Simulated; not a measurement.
# FeMo2: one candidate structure

Aim: relax FeMo2 from this start, structure listed in a database for this formula (Fmmm, No. 69), and see where it ends.

Program: an electronic-structure code. Level of theory: DFT r2SCAN, scalar-relativistic, plane waves, PAW. These are calculated values, not measurements.

**1. The structure to begin with**

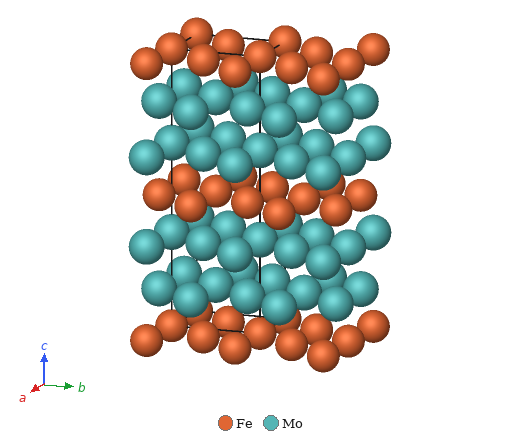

Start, viewed slightly off an axis; iron orange, molybdenum teal. 2×2×1 cells are drawn. Atoms on the faces are drawn again on the opposite ones. The cell drawn here is the conventional one.

As a file:

```xyz
3
Lattice="0.0000 2.1441 6.4419 1.5806 0.0000 6.4419 1.5806 2.1441 0.0000" Properties=species:S:1:pos:R:3 pbc="T T T"
Fe    0.0000    0.0000    0.0000
Mo    1.5806    2.1441    4.3628
Mo    1.5806    2.1441    8.5209
```

**2. Quick check of gap, pressure and forces**

The input, input.yaml:

```yaml
crystal:
  lattice:
    - [0.0, 2.144119, 6.441864]
    - [1.580612, 0.0, 6.441864]
    - [1.580612, 2.144119, 0.0]
  atoms:
    - { symbol: Fe, position: [0.0, 0.0, 0.0], spin: 4.0 }
    - { symbol: Mo, position: [0.338631, 0.338631, 0.661369] }
    - { symbol: Mo, position: [0.661369, 0.661369, 0.338631] }
basis:
  ecutwfc: 500
kpoints:
  mp_grid: { grid: [8, 8, 8] }
hamiltonian:
  xc: r2scan
scf:
  occupations: { method: gaussian, width: 0.1 }
  lower_state_search: "off"
output:
  forces: true
  stress: true
  eigenvalues: true
  populations: true
magnetization:
  spin_polarized: true
```

The run is started by

```console
$ dft run input.yaml --threads 4 --pin off --max-ram 10240MiB --backend cpu --events-out ev --progress --plain --runs-dir out
```

What it wrote, cut to the lines that bear on the results:

```text
[...]
this state was not tested for a lower state beside it, because the mixer in use, unlike msr1, does not test its closes by its own steps (another_mixer; see scf.mixing.algorithm and scf.lower_state_search)
SCF converged after 19 iterations
Magnetization: 2.1888 μB (23.0944 up, 20.9056 down)
Absolute magnetization: 3.1457 μB (∫|ρ↑−ρ↓|, with the PAW one-centre terms)
Spin contamination: 0.4109 ħ² per cell (⟨S²⟩ above its minimum at these occupations)
Per-site moments (μB) at R_I (Å): [(2.6470494174056483, 1.0773057993506014), (-0.11785548774587423, 1.0773057993506014), (-0.11785548774587438, 1.0773057993506017)]
Free energy (F): -14420.699206 eV
[...]
E sigma→0 (E₀):  -14420.692129 eV
Entropy (-TS):   -0.014154 eV (-4.718 meV/atom)
Fermi energy:    19.786842 eV
[...]
--- Forces (eV/Å), atoms counted from 1 ---
  atom   1  Fe     0.00000000     0.00000000     0.00000000
  atom   2  Mo     0.00000000     0.00000000    -0.30833622
  atom   3  Mo     0.00000000     0.00000000     0.30833622
[...]
--- Stress (GPa, compression-positive) ---
       -3.151037       0.000000       0.000000
        0.000000      -1.580953       0.000000
        0.000000       0.000000      -2.006627
  P = ⅓ Tr σ = -2.2462 GPa (-22.462 kbar)
--- Band table (eV; the first three rows and the last of 190) ---
[...]
--- Löwdin populations: 3 sites ---
  site symbol       q [e]    m [muB]
     0     Fe     15.5333     2.6709
     1     Mo     14.0379    -0.1964
     2     Mo     14.0379    -0.1964
  spilling = 0.008883 (of n_electrons = 44.000000)
```

It took 7.6 s on 4 threads of Intel Xeon 6975P-C (Granite Rapids), shared host; peak memory 0.65 GiB.

By site:

| atom | moment in the atom's sphere (μB) | Löwdin electrons |
| --- | --- | --- |
| Fe1 | 2.65 | 15.53 |
| Mo2 | -0.12 | 14.04 |
| Mo3 | -0.12 | 14.04 |

The Löwdin counts miss 0.39 of the 44 electrons, which the atomic orbitals do not span, so they are no charges.

The probe gives pressure -2.2 GPa, largest force 0.31 eV/Å, gap on this mesh none (metal). By this gap the next run takes a mesh of 18×18×18.

**3. The relaxation**

The input, input.yaml:

```yaml
crystal:
  lattice:
    - [0.0, 2.144119, 6.441864]
    - [1.580612, 0.0, 6.441864]
    - [1.580612, 2.144119, 0.0]
  atoms:
    - { symbol: Fe, position: [0.0, 0.0, 0.0], spin: 2.91 }
    - { symbol: Mo, position: [0.338631, 0.338631, 0.661369], spin: -0.13 }
    - { symbol: Mo, position: [0.661369, 0.661369, 0.338631], spin: -0.13 }
basis:
  ecutwfc: 500
kpoints:
  mp_grid: { grid: [18, 18, 18] }
hamiltonian:
  xc: r2scan
scf:
  occupations: { method: gaussian, width: 0.1 }
output:
  forces: true
  stress: true
  eigenvalues: true
  populations: true
magnetization:
  spin_polarized: true
relax:
  adjacent_minimum: "off"
  f_tol: 0.01
  max_steps: 80
  cell: { stress_tol: 0.05 }
```

The run is started by

```console
$ dft run input.yaml --threads 4 --pin off --max-ram 10240MiB --backend cpu --events-out ev --progress --plain --runs-dir out
```

What it wrote:

```text
Warning: RAYON_NUM_THREADS=4 ignored (pool sized by the plan → 4); use --threads N
basis.fft_grid_basis auto: the FFT boxes are laid along the combinations [[1, -1, 0], [0, 1, 0], [0, 0, 1]] of the cell's own vectors, 2.664, 6.633 and 2.664 Å long. The dense box has 20×50×20 points. Along the cell's own vectors, as sized, it would have 50×50×20, 2.50 times as many. basis.fft_grid_basis: typed keeps the cell's own vectors: state it where this run's energies or levels are differenced outside the engine with another run's, or held beside a run that keeps those vectors.
Engine: dft, x86_64-unknown-linux-gnu
Pseudopotentials: kind: paw
Pseudopotential: Fe, paw, valence charge 16, recommended cutoff 500 eV (meta_gga), Fe.paw
Pseudopotential: Mo, paw, valence charge 14, recommended cutoff 500 eV (meta_gga), Mo.paw
Functional definition: r2SCAN
  parameter k0 = 0.174
  parameter k1 = 0.065
  parameter a1 = 4.9479
  exchange = r2scan_x(k0 = k0, k1 = k1, a1 = a1)
  correlation = r2scan_c
Crystal: 3 atoms, lattice volume = 43.663 Å³
Basis set: ecut = 500 eV, 1113 PW (Γ), FFT grids on a1−a2, a2, a3, exchange–correlation on 80×200×80 points (64 copies of the dense FFT grid, shifted against one another)
Bands: 29, of which v1, the nominal top of the filled ones, is band 22 counted from 1 (21 counted from 0)
Symmetry: 8 space group operations
Space group: Fmmm (ITA 69), of the structure as read, at distance tolerance 3.5e-5 Å
Magnetic group: BNS 69.521 (UNI 619), of the structure as read, at distance tolerance 3.5e-5 Å
k-points: 865 of 5832
Non-local potential: Fe, projectors of the file, l = 0: 3, l = 1: 2, l = 2: 3, l = 3: 1
Non-local potential: Mo, projectors of the file, l = 0: 3, l = 1: 2, l = 2: 2, l = 3: 1
PAW form: soft (Blöchl's): semilocal exchange-correlation on the pseudo side does not see the compensation charge
PAW frozen core: Fe, regenerated for the run's functional (the file was generated under x = pbe(κ = 0.804, μ = 0.2195149727645171), c = pbe(β = 0.06672455060314922))
PAW frozen core: Mo, regenerated for the run's functional (the file was generated under x = pbe(κ = 0.804, μ = 0.2195149727645171), c = pbe(β = 0.06672455060314922))
PAW one-centre angular grid: Fe, 590 points (default); XC on 160 Gauss nodes
PAW one-centre angular grid: Mo, 590 points (default); XC on 160 Gauss nodes
Initial density: superposition of atomic densities (chi_scale 0.1, normalization cell)
Starting moments: Σ|m| = 3.17 μB on 3 of 3 sites
Initial wavefunctions: pseudopotential atomic-orbital guess
Functional: x = r2scan, c = r2scan; τ floored in thin density (d = 2e-4 eV/Å³)
SCF iter   1: F=—  HF=-14421.907303 eV  |F-HF|=—  |Δ(HF+E_count)|=         —  Δρ=5.48e-2 (↑4.59e-2 ↓5.48e-2)  dr2=4.66e0  dr2_τ=4.57e-2  dr2_m=7.37e-2  M=2.424 μB ∫|m|=3.051 μB  β_m=1.00  ethr=3.10e-3  ⟨swp⟩=4.8  Hψ=175513  notcnv=0
Mixer restart at iter 1: flushing history
preconditioner: auto → Kerker (q_TF=auto, 2.732 Å⁻¹)  [metal: Δε(μ)=0.000 eV  Ē_g=5.719 eV  σ=0.100 eV  W_gap=0.00  n_scr=12 (ndim 8)  ℏωp=25.1 eV  f_vac=0.000  D(μ)=1.66/eV (n_scr^D=12)]
spin=Collinear: Kerker preconditioning applied to the charge; magnetization (m = ρ↑ − ρ↓) channel mixes plain (no charge-response kernel on spin).
SCF iter   2: F=—  HF=-14420.955611 eV  |F-HF|=—  |Δ(HF+E_count)|=   9.52e-1  Δρ=3.63e-2 (↑3.43e-2 ↓3.63e-2)  dr2=2.84e0  dr2_τ=1.33e-2  dr2_m=6.94e-3  M=2.355 μB ∫|m|=3.094 μB  β_m=1.00  ethr=3.10e-3  ⟨swp⟩=2.9  Hψ=103102  notcnv=0  defer=2725  κ⁻¹=1.0e0(r=1)
SCF iter   3: F=—  HF=-14420.739873 eV  |F-HF|=—  |Δ(HF+E_count)|=   2.16e-1  Δρ=1.86e-2 (↑1.78e-2 ↓1.86e-2)  dr2=8.90e-1  dr2_τ=4.64e-3  dr2_m=5.15e-3  M=2.283 μB ∫|m|=3.113 μB  β_m=1.00  ethr=3.10e-3  ⟨swp⟩=2.0  Hψ=81434  notcnv=0  defer=2726  κ⁻¹=1.6e-1(r=2)
SCF iter   4: F=—  HF=-14420.744094 eV  |F-HF|=—  |Δ(HF+E_count)|=   4.22e-3  Δρ=6.92e-3 (↑6.92e-3 ↓6.35e-3)  dr2=1.13e-1  dr2_τ=1.33e-3  dr2_m=2.11e-4  M=2.263 μB ∫|m|=3.082 μB  β_m=1.00  ethr=2.02e-3  ⟨swp⟩=2.9  Hψ=104011  notcnv=0  defer=2335  κ⁻¹=1.8e-2(r=3)
SCF iter   5: F=—  HF=-14420.733597 eV  |F-HF|=—  |Δ(HF+E_count)|=         —  Δρ=4.65e-3 (↑3.77e-3 ↓4.65e-3)  dr2=3.19e-2  dr2_τ=4.82e-4  dr2_m=3.85e-4  M=2.279 μB ∫|m|=3.069 μB  β_m=1.00  ethr=2.57e-4  ⟨swp⟩=1.9  Hψ=57256  notcnv=0  defer=2310
Mixer restart at iter 5: flushing history
SCF iter   6: F=—  HF=-14420.741172 eV  |F-HF|=—  |Δ(HF+E_count)|=   7.57e-3  Δρ=3.40e-3 (↑2.89e-3 ↓3.40e-3)  dr2=1.64e-2  dr2_τ=2.69e-4  dr2_m=1.72e-4  M=2.280 μB ∫|m|=3.084 μB  β_m=1.00  ethr=7.25e-5  ⟨swp⟩=1.7  Hψ=55527  notcnv=0  defer=2310  κ⁻¹=1.0e0(r=1)
SCF iter   7: F=—  HF=-14420.755797 eV  |F-HF|=—  |Δ(HF+E_count)|=   1.46e-2  Δρ=1.60e-3 (↑9.49e-4 ↓1.60e-3)  dr2=2.78e-3  dr2_τ=2.38e-5  dr2_m=8.83e-5  M=2.293 μB ∫|m|=3.124 μB  β_m=1.00  ethr=3.73e-5  ⟨swp⟩=2.0  Hψ=94378  notcnv=0  defer=2310  κ⁻¹=5.5e-3(r=2)
SCF iter   8: F=—  HF=-14420.755896 eV  |F-HF|=—  |Δ(HF+E_count)|=   9.80e-5  Δρ=1.57e-3 (↑9.36e-4 ↓1.57e-3)  dr2=2.70e-3  dr2_τ=2.35e-5  dr2_m=8.28e-5  M=2.293 μB ∫|m|=3.125 μB  β_m=1.00  ethr=6.33e-6  ⟨swp⟩=1.0  Hψ=50171  notcnv=0  defer=2310  κ⁻¹=2.6e-5(r=3)
SCF iter   9: F=—  HF=-14420.758850 eV  |F-HF|=—  |Δ(HF+E_count)|=   2.95e-3  Δρ=4.69e-4 (↑4.69e-4 ↓3.93e-4)  dr2=1.09e-4  dr2_τ=1.28e-5  dr2_m=1.41e-5  M=2.304 μB ∫|m|=3.138 μB  β_m=1.00  ethr=6.15e-6  ⟨swp⟩=2.0  Hψ=77925  notcnv=0  defer=2310  κ⁻¹=5.2e-6(r=4)
SCF iter  10: F=—  HF=-14420.758927 eV  |F-HF|=—  |Δ(HF+E_count)|=   7.66e-5  Δρ=2.76e-4 (↑2.74e-4 ↓2.76e-4)  dr2=5.20e-5  dr2_τ=1.55e-6  dr2_m=4.88e-7  M=2.305 μB ∫|m|=3.139 μB  β_m=1.00  ethr=2.47e-7  ⟨swp⟩=2.0  Hψ=87917  notcnv=0  defer=2304  κ⁻¹=4.7e-6(r=5)
SCF iter  11: F=—  HF=-14420.758940 eV  |F-HF|=—  |Δ(HF+E_count)|=   1.31e-5  Δρ=1.62e-4 (↑1.43e-4 ↓1.62e-4)  dr2=1.47e-5  dr2_τ=9.65e-7  dr2_m=4.70e-7  M=2.305 μB ∫|m|=3.139 μB  β_m=1.00  ethr=1.18e-7  ⟨swp⟩=2.0  Hψ=78091  notcnv=0  defer=2304  κ⁻¹=3.8e-6(r=6)
SCF iter  12: F=—  HF=-14420.758946 eV  |F-HF|=—  |Δ(HF+E_count)|=   5.41e-6  Δρ=5.14e-5 (↑5.14e-5 ↓4.72e-5)  dr2=1.80e-6  dr2_τ=3.90e-8  dr2_m=1.02e-7  M=2.305 μB ∫|m|=3.139 μB  β_m=1.00  ethr=3.35e-8  ⟨swp⟩=2.0  Hψ=88129  notcnv=0  defer=2304  κ⁻¹=3.8e-6(r=7)
SCF iter  13: F=—  HF=-14420.758946 eV  |F-HF|=—  |Δ(HF+E_count)|=   8.85e-7  Δρ=3.01e-5 (↑2.68e-5 ↓3.01e-5)  dr2=6.78e-7  dr2_τ=9.57e-9  dr2_m=9.63e-9  M=2.304 μB ∫|m|=3.139 μB  β_m=1.00  ethr=4.10e-9  ⟨swp⟩=2.0  Hψ=87786  notcnv=0  defer=2304  κ⁻¹=3.5e-6(r=8)
SCF iter  14: F=—  HF=-14420.758947 eV  |F-HF|=—  |Δ(HF+E_count)|=   9.88e-7  Δρ=1.57e-5 (↑1.56e-5 ↓1.57e-5)  dr2=2.62e-7  dr2_τ=2.97e-9  dr2_m=3.51e-9  M=2.305 μB ∫|m|=3.139 μB  β_m=1.00  ethr=1.54e-9  ⟨swp⟩=2.0  Hψ=82348  notcnv=0  defer=2304  κ⁻¹=1.0e-6(r=8)
SCF iter  15: F=—  HF=-14420.758948 eV  |F-HF|=—  |Δ(HF+E_count)|=   1.99e-7  Δρ=7.04e-6 (↑7.04e-6 ↓6.12e-6)  dr2=2.31e-8  dr2_τ=9.42e-10  dr2_m=2.93e-9  M=2.305 μB ∫|m|=3.139 μB  β_m=1.00  ethr=5.96e-10  ⟨swp⟩=2.0  Hψ=88384  notcnv=0  defer=2304  κ⁻¹=2.0e-6(r=8)
SCF iter  16: F=—  HF=-14420.758948 eV  |F-HF|=—  |Δ(HF+E_count)|=   2.97e-9  Δρ=3.13e-6 (↑3.13e-6 ↓2.62e-6)  dr2=4.35e-9  dr2_τ=2.25e-10  dr2_m=5.68e-10  M=2.305 μB ∫|m|=3.139 μB  β_m=1.00  ethr=5.25e-11  ⟨swp⟩=2.0  Hψ=88316  notcnv=0  defer=2304  κ⁻¹=4.3e-7(r=8)
SCF iter  17: F=—  HF=-14420.758948 eV  |F-HF|=—  |Δ(HF+E_count)|=   1.45e-9  Δρ=2.63e-6 (↑1.67e-6 ↓2.63e-6)  dr2=6.79e-9  dr2_τ=4.68e-11  dr2_m=3.63e-10  M=2.305 μB ∫|m|=3.139 μB  β_m=1.00  ethr=9.89e-12  ⟨swp⟩=2.0  Hψ=88104  notcnv=0  defer=2304  κ⁻¹=3.7e-5(r=8)
SCF iter  18: F=-14420.758948 eV  HF=-14420.758948 eV  |F-HF|=5.71e-10  |Δ(HF+E_count)|=   1.03e-8  Δρ=1.24e-6 (↑8.29e-7 ↓1.24e-6)  dr2=1.68e-9  dr2_τ=1.17e-11  dr2_m=4.08e-11  M=2.305 μB ∫|m|=3.139 μB  ethr=9.89e-12  ⟨swp⟩=6.6  Hψ=180067  notcnv=0
SCF 1 converged in 18 iterations: F = -14420.758948 eV  dr2 = 1.68e-9
relax step   1: F+E_penalty+E_count = -14420.75894760 eV  Δ(F+E_penalty+E_count) = +0.000e0 eV  max|allowed force component| = 2.225e-1 eV/Å  Δτ_max = 0.0000 Å  P = -2.611 GPa  Ω = 43.663 Å³  (18 SCF iters, dr2 threshold 1.00e-7 eV, accepted)
[... from here on, the SCF cycles and remarks between the steps are left out ...]
relax step   2: F+E_penalty+E_count = -14420.74671270 eV  Δ(F+E_penalty+E_count) = +1.223e-2 eV  max|allowed force component| = 4.731e-1 eV/Å  Δτ_max = 0.0306 Å  P = +4.998 GPa  Ω = 42.463 Å³  energy of the carried Pulay correction = +8.523e-4 eV  (12 SCF iters, dr2 threshold 3.00e-7 eV, rejected (line search))
relax step   3: F+E_penalty+E_count = -14420.76691964 eV  Δ(F+E_penalty+E_count) = -7.972e-3 eV  max|allowed force component| = 1.176e-2 eV/Å  Δτ_max = 0.0107 Å  P = -0.324 GPa  Ω = 43.286 Å³  energy of the carried Pulay correction = +2.657e-4 eV  (19 SCF iters, accepted)
relax step   4: F+E_penalty+E_count = -14420.76723476 eV  Δ(F+E_penalty+E_count) = -3.151e-4 eV  max|allowed force component| = 2.949e-2 eV/Å  Δτ_max = 0.0017 Å  P = -0.047 GPa  Ω = 43.244 Å³  energy of the carried Pulay correction = +2.951e-4 eV  (11 SCF iters, dr2 threshold 3.00e-7 eV, accepted)
relax step   5: F+E_penalty+E_count = -14420.76734153 eV  Δ(F+E_penalty+E_count) = -1.068e-4 eV  max|allowed force component| = 5.875e-3 eV/Å  Δτ_max = 0.0012 Å  P = -0.044 GPa  Ω = 43.239 Å³  energy of the carried Pulay correction = +2.987e-4 eV  (9 SCF iters, dr2 threshold 8.69e-8 eV, accepted)
relax step   6: F+E_penalty+E_count = -14420.76735311 eV  Δ(F+E_penalty+E_count) = -1.158e-5 eV  max|allowed force component| = 3.573e-4 eV/Å  Δτ_max = 0.0004 Å  P = +0.003 GPa  Ω = 43.228 Å³  energy of the carried Pulay correction = +3.064e-4 eV  (11 SCF iters, dr2 threshold 8.95e-9 eV, accepted)
relax step   7: F+E_penalty+E_count = -14420.76706174 eV  Δ(F+E_penalty+E_count) = +2.914e-4 eV  max|allowed force component| = 3.592e-4 eV/Å  Δτ_max = 0.0000 Å  P = -0.003 GPa  Ω = 43.228 Å³  stress off target by 9.32e-3 GPa  SCF on the basis re-selected at this cell (its energy is not comparable with the rows above)  (14 SCF iters)
basis re-selected at this cell: Δ(F+E_penalty+E_count) = +2.914e-4 eV, ΔP = -0.006 GPa vs the last step (what re-selecting the basis moved, of the pressure what is left beyond the Pulay correction that the steps carried, after the strain that the cell walked since its last selection, with what the two solves' SCF thresholds leave and, on support functions, any second-order correction that the steps lacked; it is no measure of the basis error at this ecutwfc). This SCF's stress stands 9.32e-3 GPa from its target on what of the cell is left free (relax.cell.stress_tol is 5.00e-2 GPa) and its largest allowed force component is 3.59e-4 eV/Å (relax.f_tol is 1.00e-2 eV/Å): within both
SCF converged after 14 iterations
Stability not checked: this state was not tested for a lower state beside it, because the mixer in use, unlike msr1, does not test its closes by its own steps (another_mixer; see scf.mixing.algorithm and scf.lower_state_search)
Magnetization: 2.3096 μB (23.1548 up, 20.8452 down)
Absolute magnetization: 3.1313 μB (∫|ρ↑−ρ↓|, with the PAW one-centre terms)
Spin contamination: 0.3775 ħ² per cell (⟨S²⟩ above its minimum at these occupations)
Per-site moments (μB) at R_I (Å): [(2.6897018209947587, 1.080340847363453), (-0.08863404759517488, 1.080340847363453), (-0.08863404759517454, 1.080340847363453)]
Free energy (F): -14420.767062 eV
Harris-Foulkes:  -14420.767062 eV  (|F-HF|=1.82e-11)
Internal energy: -14420.757690 eV  (E = F + TS)
E sigma→0 (E₀):  -14420.762376 eV
Entropy (-TS):   -0.009372 eV (-3.124 meV/atom)
Fermi energy:    20.099700 eV
--- Per-component energies (eV) ---
  E_band       = -374.325466
  E_kinetic    = 1229.106358
  E_local      = -3887.548787  (includes V_loc(G=0)·N_el)
  E_nonlocal   = 507.576204
  E_hartree    = 1510.582084
  E_xc         = -470.113561
  E_vxc        = -680.587882  (∫ρ·V_xc dr)
  E_paw        = -7813.196694  (= ΣΔE_a)
  E_vpaw       = -610.176199  (= ΣTr[D̂ρ^β])
  E_aug_tail   = 0.000275  (compensation charges beyond the density's cutoff)
  E_vtau       = 46.140585  (kinetic-family band-sum trace: ∫τ·v_τ [+ j·A + Jᵃ·Aᵃ] dr)
  E_ewald      = -5496.431688
  E_core_change = -0.731882  (= ΣΔE_core)
  E_smearing   = -0.009372  (= −TS)
  E_closure    = 0.000000  (closes the sum)
  Σ components = -14420.767062   (vs F -14420.767062, Δ=0.00e0)
--- Forces (eV/Å), atoms counted from 1 ---
  atom   1  Fe     0.00000000    -0.00000000     0.00000000
  atom   2  Mo    -0.00000000     0.00000000    -0.00035924
  atom   3  Mo     0.00000000    -0.00000000     0.00035924
  max |Σ_I F_I| component: 4.34e-19 eV/Å
--- Stress (GPa, compression-positive) ---
       -0.009322       0.000000       0.000000
        0.000000      -0.005014      -0.000000
        0.000000      -0.000000       0.006773
  P = ⅓ Tr σ = -0.0025 GPa (-0.025 kbar)
--- Band table (eV; the first three rows and the last of 1730) ---
  k-point 0 ↑: bands = ["-72.4060", "-42.9787", "-42.8453", "-37.0903", "-37.0540", "-36.9683", "-16.6154", "-15.8671", "-15.7105", "-15.5080", "-15.3622", "-15.3398", "12.1277", "14.6886", "14.7621", "16.0885", "16.6185", "17.2498", "17.4659", "17.5850", "17.6908", "17.8237", "19.1094", "19.3543", "21.0789", "22.2800", "22.3899", "22.4668", "22.9823"]
[... 3 lines left out ...]
--- Relaxed structure (6 steps of the walk, 5 accepted, 1 SCFs on fresh bases) ---
  F+E_penalty+E_count = -14420.76706174 eV   max|allowed force component| = 3.592e-4 eV/Å   (the final SCF, on the basis selected at the relaxed cell)
  cell:  # Å, volume = 43.2279 Å³
    - [0.0, 2.132244303821924, 6.4681569693058645]
    - [1.5671725564620522, 0.0, 6.4681569693058645]
    - [1.5671725564620522, 2.132244303821924, 0.0]
  atoms:
    - { symbol: Fe, position: [-3.927132067881044e-20, -3.927132067881044e-20, 3.927132067881044e-20] }
    - { symbol: Mo, position: [0.33779196553832724, 0.33779196553832713, 0.6622080344616728] }
    - { symbol: Mo, position: [0.6622080344616728, 0.6622080344616728, 0.33779196553832724] }
--- Löwdin populations: 3 sites ---
  site symbol       q [e]    m [muB]
     0     Fe     15.5300     2.7080
     1     Mo     14.0449    -0.1570
     2     Mo     14.0449    -0.1570
  spilling = 0.008641 (of n_electrons = 44.000000)
```

Wall time 5.3 min (4 threads of Intel Xeon 6975P-C (Granite Rapids), shared host); peak memory 2.3 GiB.

Step by step:

```
step  energy from step 1 (eV/cell)  largest force component (eV/Å)  pressure (GPa)  volume (Å³)
   1                        0.0000                          0.2225           -2.61        43.66
   2                        0.0122                          0.4731            5.00        42.46
   3                       -0.0080                          0.0118           -0.32        43.29
   4                       -0.0083                          0.0295           -0.05        43.24
   5                       -0.0084                          0.0059           -0.04        43.24
   6                       -0.0084                          0.0004            0.00        43.23
   7                       -0.0081                          0.0004            0.00        43.23
```

Step 1 is the start. Step 7 repeats the geometry before it on a plane-wave basis chosen anew for that cell, so its energy need not be comparable with the rows above. Step 2 was tried and not accepted.

Lengths and angles in the start's conventional setting:

|  | before | after | change |
| --- | --- | --- | --- |
| a (Å) | 3.161 | 3.134 | -0.9 % |
| b (Å) | 4.288 | 4.264 | -0.6 % |
| c (Å) | 12.884 | 12.936 | +0.4 % |
| volume (Å³/atom) | 14.55 | 14.41 | -1.0 % |
| shortest distance (Å) | 2.612 | 2.619 | +0.3 % |
| space group (0.01 Å) | Fmmm | Fmmm | same |

Forces and stress were held to the start's 8 operations: a distortion of lower symmetry was not tested.

Site by site:

| atom | moment in the atom's sphere (μB) | Löwdin electrons |
| --- | --- | --- |
| Fe1 | 2.69 | 15.53 |
| Mo2 | -0.09 | 14.04 |
| Mo3 | -0.09 | 14.04 |

The Löwdin counts miss 0.38 of the 44 electrons, which the atomic orbitals do not span, so they are no charges.

**4. Results**

Formation energies count from the elements, computed with the same settings in runs not shown here.

| quantity | value |
| --- | --- |
| cell (conventional) | a = 3.134 Å, b = 4.264 Å, c = 12.936 Å, α = 90.00°, β = 90.00°, γ = 90.00° |
| space group | Fmmm (No. 69) |
| volume | 14.41 Å³/atom |
| gap on the mesh | none (metal) |
| formation energy from the elements | +0.110 eV/atom |
| largest moment | 2.69 μB |

The space group stayed Fmmm, and from the first guess the volume went from 14.55 to 14.41 Å³/atom. The formation energy of +0.11 eV/atom is positive, so the elements lie lower than this structure; another structure of the compound can lie lower. The magnetic state reached may not be the lowest one.
